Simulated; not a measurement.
# SiBr₄: crystal structure

SiBr₄ (space group P2₁/c, No. 14), a = 10.489 Å, b = 6.825 Å, c = 10.685 Å and β = 103.1°. The picture shows the structure after relaxing cell and atoms with PBEsol.

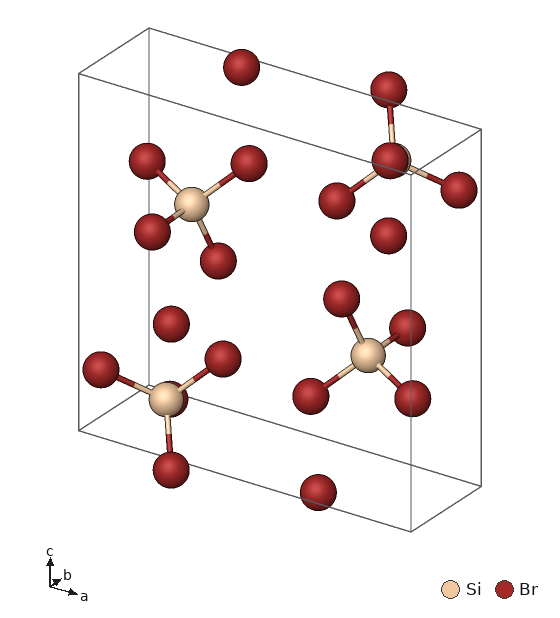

Thin lines mark the conventional cell. Atoms beyond the cell are drawn where they complete the neighbours of those inside.

## Questions

1. By how many Br atoms is Si surrounded, and in which shape?
2. And seen from Br: to which atoms is it bound?
3. Which formula do these two numbers give?

## Answers

1. Four Br, at the corners of a regular tetrahedron, 2.20 Å away.
2. To one Si.
3. Each Si has 4 bonds to Br and each Br has 1 to Si, so there are 4/1 = 4 Br for each Si: SiBr₄.

The run says nothing on whether this crystal structure is the stable one.

Cost of the run (cell relaxation, PBEsol, SiBr4, 20 atoms, k-mesh 3×4×3, cutoff 420 eV): 7.1 min of wall time on 1 thread of Arm Neoverse V1, shared host.
